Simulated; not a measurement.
# Charge states of Na_i in NaF

A Na interstitial, placed in a void with 8 neighbours (Na_i) in NaF (Fm3̄m), in a supercell of 54 atoms. The energies are r²SCAN results of an electronic-structure code, at geometries from PBEsol. Zero on the horizontal axis is the valence edge.

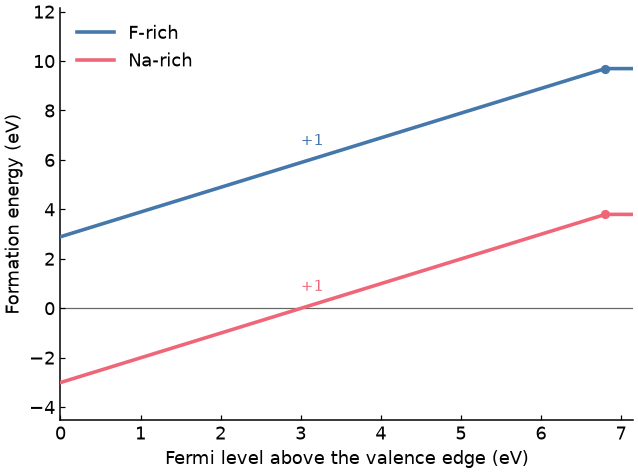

From the valence edge to the conduction edge the lowest charge state goes +1 → 0. The transition level is ε(+1/0) = 6.80 eV above the valence edge. Going from F-rich to Na-rich conditions lowers all formation energies by 5.90 eV and leaves the transition levels where they are. Under Na-rich conditions the energy falls below zero for some positions of the Fermi level, where the crystal would take up the defect by itself. Each limit is set by that element alone; where another compound of these elements is stable, the true range is narrower. Charge states from +1 to −1 were run. In charge state −1 carriers would sit in a band of the host, so it is left out. Only this site was run; in some charge states another one may be lower. The corrections for finite cell size reach 0.69 eV. The gap is 7.15 eV in r²SCAN, as a rule still less than the measured one.

Values given without a source come from calculations.

Wall times in the study that this comes from, which may hold more runs than are used here, all on 4 threads of Arm Neoverse N1, shared host:

| run | level | formula | atoms | charge | k-mesh | cutoff | wall time |
| --- | --- | --- | --- | --- | --- | --- | --- |
| SCF | r2SCAN | Na28F27 | 55 | -1 | 1×1×1 | 500 eV | 42 s |
| SCF and fields at the nuclei | r2SCAN, spin-polarised | Na28F27 | 55 | 0 | 1×1×1 | 500 eV | 2.1 min |
| SCF | r2SCAN | Na28F27 | 55 | +1 | 1×1×1 | 500 eV | 40 s |
| SCF and bands | r2SCAN | NaF | 2 | 0 | 3×3×3 | 500 eV | 1.4 s |
| place-levels (post-processing) | r2SCAN | Na28F27 | 55 | 0 | – | – | 0.3 s |

Each time is that of one step. Some steps read the files of earlier runs, which need not all be listed here.
